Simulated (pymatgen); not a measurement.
# Two forms of AsP told apart by their powder lines

AsP is shown here in two structures: trigonal R3m with a = 3.685 Å and c = 9.979 Å, and monoclinic C2/m with a = 11.301 Å, b = 3.513 Å, c = 4.651 Å and β = 92.3°; both cells were computed by DFT. Both are simulations from the crystal structure: Cu Kα₁ radiation (1.5406 Å), from 5° to 60°, kinematic theory, the atoms at rest. Lines under 2 % of the strongest are left out.

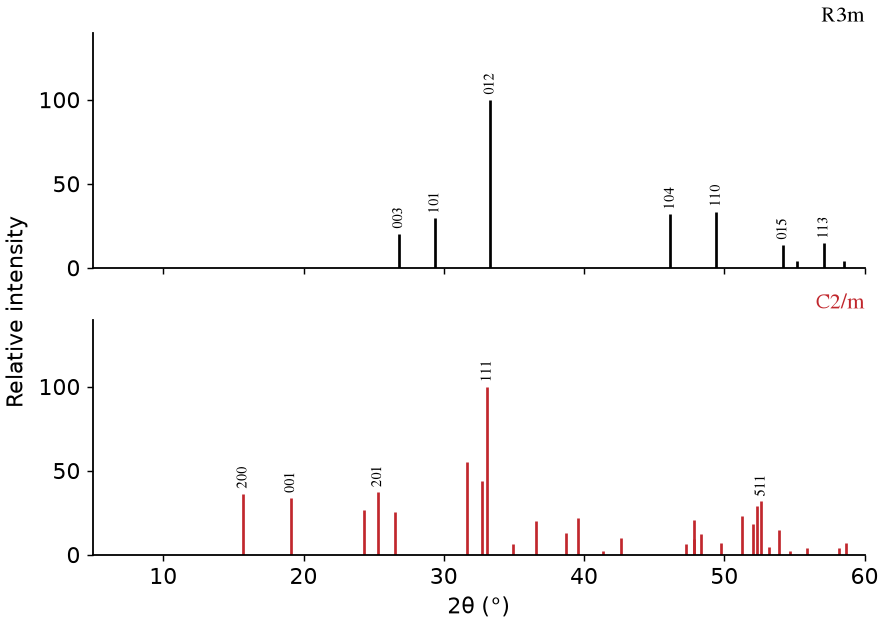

A line at 46.15° (32 %) points to R3m: C2/m has none within 0.6° of it. A line at 31.67° (55 %) points to C2/m: R3m has none within 0.6° of it. The R3m form takes 19.6 Å³ an atom, the C2/m form 23.1 Å³. The simulation doesn't tell which of the two is stable.

Measured cost of the runs behind these results (pymatgen, X-ray powder pattern, AsP): 2 runs, 2.4 to 2.5 s each, on 1 thread of Intel Xeon 6975P-C (Granite Rapids), shared host.
